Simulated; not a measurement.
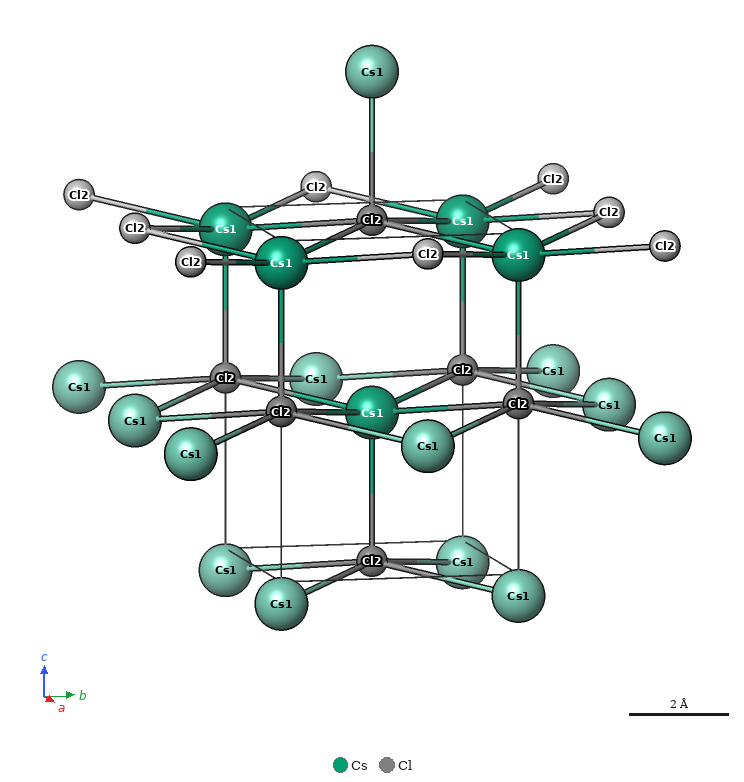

Figure 1. The structure as given in the input (ball-and-stick view of the cell 2 times as large as that of the calculation, set on its symmetry axes, seen slightly off an axis; neighbours outside the cell are drawn fainter; atoms are numbered from 1 in the order of the input). An atom can appear more than once, as a periodic image.

## What a change does: single-point calculation on CsCl

System: CsCl (2 atoms in the cell).
Method of run A: DFT LDA, scalar-relativistic, plane waves, PAW, no spin polarisation.

The structure derives from an entry of the Crystallography Open Database. Text and figures count atoms from 1; the logs count them from 0 in places.

## Input file, run A
```yaml
crystal:
  lattice:
    - [0.0, 3.51, 3.51]
    - [3.51, 0.0, 3.51]
    - [3.51, 3.51, 0.0]
  atoms:
    - { symbol: Cs, position: [0.0641025641, -0.0641025641, -0.0641025641] }
    - { symbol: Cl, position: [0.5, 0.5, 0.5] }
basis:
  ecutwfc: 420
kpoints:
  mp_grid: { grid: [6, 6, 6] }
hamiltonian:
  xc: lda
scf:
  occupations: { method: gaussian, width: 0.05 }
output:
  forces: true
  stress: true
  eigenvalues: true
```

Command:
```bash
dft run input.yaml --threads 1 --pin off --max-ram 2560MiB --backend cpu --events-out ev --progress --plain --runs-dir out
```

Hardware: 1 thread of Arm Neoverse N1, 24 GiB of memory available, shared host.

## Output, shortened to warnings, some set-up lines, iterations and results (run A)
```
Basis set: ecut = 420 eV, 1687 PW (Γ)
Symmetry: 8 space group operations
k-points: 30 of 216 (time reversal used)
Initial density: superposition of atomic densities (neutral atoms: chi_scale 0, normalization atom), corrected by the library's trained network
[...]
SCF iter   1: F=—  HF=-6552.773220 eV  |F-HF|=—  |Δ(HF+E_count)|=         —  Δρ=4.58e-3  dr2=2.32e-2  ethr=1.77e-3  ⟨swp⟩=7.1  Hψ=2525  notcnv=0
SCF iter   2: F=—  HF=-6552.766130 eV  |F-HF|=—  |Δ(HF+E_count)|=   7.09e-3  Δρ=2.20e-3  dr2=2.40e-3  ethr=1.45e-4  ⟨swp⟩=2.0  Hψ=809  notcnv=0
SCF iter   3: F=—  HF=-6552.765499 eV  |F-HF|=—  |Δ(HF+E_count)|=   6.31e-4  Δρ=8.74e-4  dr2=4.43e-4  ethr=1.50e-5  ⟨swp⟩=2.0  Hψ=506  notcnv=0
SCF iter   4: F=—  HF=-6552.765390 eV  |F-HF|=—  |Δ(HF+E_count)|=   1.10e-4  Δρ=4.40e-5  dr2=9.15e-7  ethr=2.77e-6  ⟨swp⟩=1.6  Hψ=485  notcnv=0
SCF iter   5: F=—  HF=-6552.765389 eV  |F-HF|=—  |Δ(HF+E_count)|=   5.18e-7  Δρ=1.29e-5  dr2=7.55e-8  ethr=5.72e-9  ⟨swp⟩=2.0  Hψ=600  notcnv=0
SCF iter   6: F=-6552.765389 eV  HF=-6552.765389 eV  |F-HF|=4.17e-9  |Δ(HF+E_count)|=   6.73e-9  Δρ=2.96e-6  dr2=7.61e-9  ethr=4.72e-10  ⟨swp⟩=3.0  Hψ=1394  notcnv=0
SCF 1 converged in 6 iterations: F = -6552.765389 eV  dr2 = 7.61e-9
SCF converged after 6 iterations
Free energy (F): -6552.765389 eV
Harris-Foulkes:  -6552.765389 eV  (|F-HF|=4.17e-9)
Internal energy: -6552.765389 eV  (E = F + TS)
E sigma→0 (E₀):  -6552.765389 eV
Fermi energy:    3.090643 eV
--- Per-component energies (eV) ---
  E_band       = -84.224702
  E_kinetic    = 304.172621
  E_local      = -549.645223  (includes V_loc(G=0)·N_el)
  E_nonlocal   = 62.784631
  E_hartree    = 184.292854
  E_xc         = -279.247266
  E_vxc        = -248.756483  (∫ρ·V_xc dr)
  E_paw        = -5528.143726  (= ΣΔE_a)
  E_vpaw       = -21.366568  (= ΣTr[D̂ρ^β])
  E_aug_tail   = 0.000098  (compensation charges beyond the density's cutoff)
  E_ewald      = -747.440425
  E_core_change = 0.461048  (= ΣΔE_core)
  E_smearing   = -0.000000  (= −TS)
  E_closure    = -0.000000  (closes the sum)
  Σ components = -6552.765389   (vs F -6552.765389, Δ=0.00e0)
--- Forces (eV/Å), atoms counted from 1 ---
  atom   1  Cs     0.55918710     0.00000000     0.00000000
  atom   2  Cl    -0.55925994    -0.00000000     0.00000000
  max |Σ_I F_I| component: 7.28e-5 eV/Å
--- Stress (GPa, compression-positive) ---
        1.072911       0.000000       0.000000
        0.000000      -1.793041      -0.000000
        0.000000      -0.000000      -1.793041
  P = ⅓ Tr σ = -0.8377 GPa (-8.377 kbar)
```

Run B used a changed input.

## The two runs side by side

```tsv
quantity	run A	run B
outcome	converged	converged
free energy per atom (eV)	−3276.3827	−3276.4212
gap on the mesh (eV)	4.38	4.46
pressure (GPa)	−0.84	−1.53
largest force (eV/Å)	0.559	0.179
SCF iterations	6	6
irreducible k-points	30	30
plane waves at Γ	1687	1687
wall time (shared host)	5.3 s	5.4 s
```

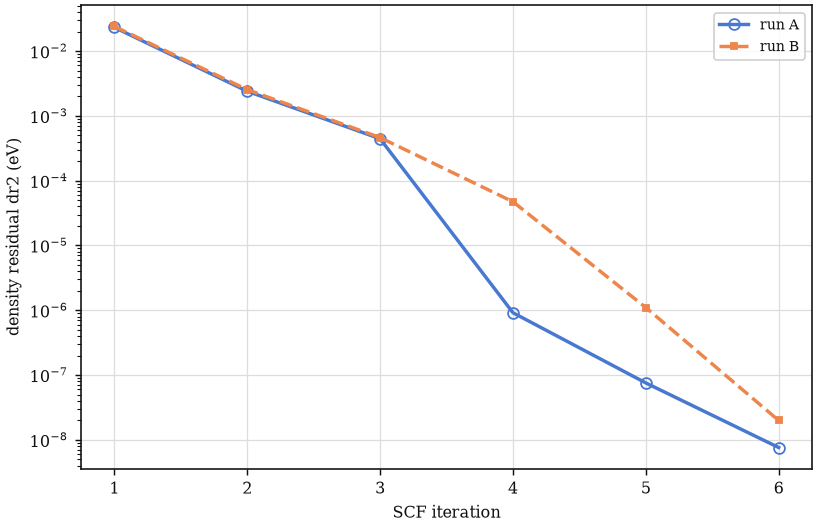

Figure 2. Convergence of the two runs: density residual dr2 against the SCF iteration. Run A takes 6 iterations in all, and run B takes 6.

What was changed in the input?

The change (lines with − go, lines with + come):
```diff
-    - { symbol: Cs, position: [0.0641025641, -0.0641025641, -0.0641025641] }
+    - { symbol: Cs, position: [0.0320512821, -0.0320512821, -0.0320512821] }
```

With the same functional and potentials, run B lies 38.5 meV per atom lower. The gap on the mesh goes from 4.38 to 4.46 eV. The pressure goes from −0.84 to −1.53 GPa. The largest force goes from 0.559 to 0.179 eV/Å. The number of SCF iterations is the same.

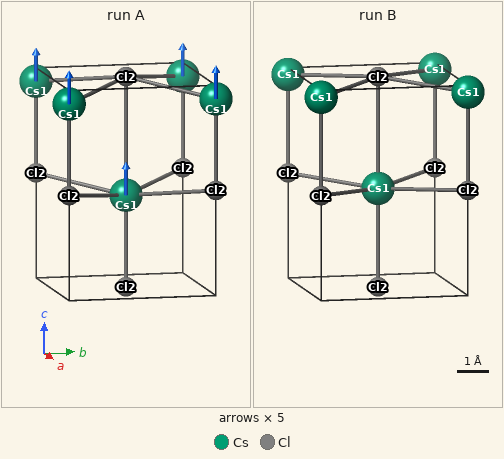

Figure 3. The two input geometries at one scale (ball-and-stick view of the cell 2 times as large as that of the calculation, set on its symmetry axes, seen slightly off an axis). The blue arrows on the first give the shifts of the atoms relative to the cell, magnified 5 times. The largest move is that of Cs1, 0.22 Å. Cl stays in place. The cell doesn't change. Among the contacts that change: Cs1–Cl2 3.060 → 3.285 Å.

## Output, shortened to warnings, some set-up lines, iterations and results (run B)
```
Basis set: ecut = 420 eV, 1687 PW (Γ)
Symmetry: 8 space group operations
k-points: 30 of 216 (time reversal used)
Initial density: superposition of atomic densities (neutral atoms: chi_scale 0, normalization atom), corrected by the library's trained network
[...]
SCF iter   1: F=—  HF=-6552.850257 eV  |F-HF|=—  |Δ(HF+E_count)|=         —  Δρ=4.63e-3  dr2=2.40e-2  ethr=1.77e-3  ⟨swp⟩=7.3  Hψ=2476  notcnv=0
SCF iter   2: F=—  HF=-6552.843170 eV  |F-HF|=—  |Δ(HF+E_count)|=   7.09e-3  Δρ=2.24e-3  dr2=2.54e-3  ethr=1.50e-4  ⟨swp⟩=2.0  Hψ=806  notcnv=0
SCF iter   3: F=—  HF=-6552.842493 eV  |F-HF|=—  |Δ(HF+E_count)|=   6.77e-4  Δρ=9.03e-4  dr2=4.62e-4  ethr=1.59e-5  ⟨swp⟩=2.0  Hψ=490  notcnv=0
SCF iter   4: F=—  HF=-6552.842389 eV  |F-HF|=—  |Δ(HF+E_count)|=   1.03e-4  Δρ=2.98e-4  dr2=4.73e-5  ethr=2.89e-6  ⟨swp⟩=1.0  Hψ=361  notcnv=0
SCF iter   5: F=—  HF=-6552.842380 eV  |F-HF|=—  |Δ(HF+E_count)|=   9.27e-6  Δρ=4.78e-5  dr2=1.10e-6  ethr=2.96e-7  ⟨swp⟩=2.1  Hψ=512  notcnv=0
SCF iter   6: F=-6552.842380 eV  HF=-6552.842380 eV  |F-HF|=7.48e-9  |Δ(HF+E_count)|=   1.65e-7  Δρ=5.35e-6  dr2=1.99e-8  ethr=6.25e-10  ⟨swp⟩=5.6  Hψ=1742  notcnv=0
SCF 1 converged in 6 iterations: F = -6552.842380 eV  dr2 = 1.99e-8
SCF converged after 6 iterations
Free energy (F): -6552.842380 eV
Harris-Foulkes:  -6552.842380 eV  (|F-HF|=7.48e-9)
Internal energy: -6552.842380 eV  (E = F + TS)
E sigma→0 (E₀):  -6552.842380 eV
Fermi energy:    3.064020 eV
--- Per-component energies (eV) ---
  E_band       = -84.247828
  E_kinetic    = 303.605430
  E_local      = -542.219288  (includes V_loc(G=0)·N_el)
  E_nonlocal   = 62.718700
  E_hartree    = 180.738565
  E_xc         = -279.027748
  E_vxc        = -248.473923  (∫ρ·V_xc dr)
  E_paw        = -5528.122500  (= ΣΔE_a)
  E_vpaw       = -21.357077  (= ΣTr[D̂ρ^β])
  E_aug_tail   = 0.000098  (compensation charges beyond the density's cutoff)
  E_ewald      = -750.996687
  E_core_change = 0.461048  (= ΣΔE_core)
  E_smearing   = -0.000000  (= −TS)
  E_closure    = 0.000000  (closes the sum)
  Σ components = -6552.842380   (vs F -6552.842380, Δ=0.00e0)
--- Forces (eV/Å), atoms counted from 1 ---
  atom   1  Cs     0.17846628     0.00000000     0.00000000
  atom   2  Cl    -0.17856271    -0.00000000     0.00000000
  max |Σ_I F_I| component: 9.64e-5 eV/Å
--- Stress (GPa, compression-positive) ---
       -1.091321       0.000000       0.000000
        0.000000      -1.748612       0.000000
        0.000000       0.000000      -1.748612
  P = ⅓ Tr σ = -1.5295 GPa (-15.295 kbar)
```
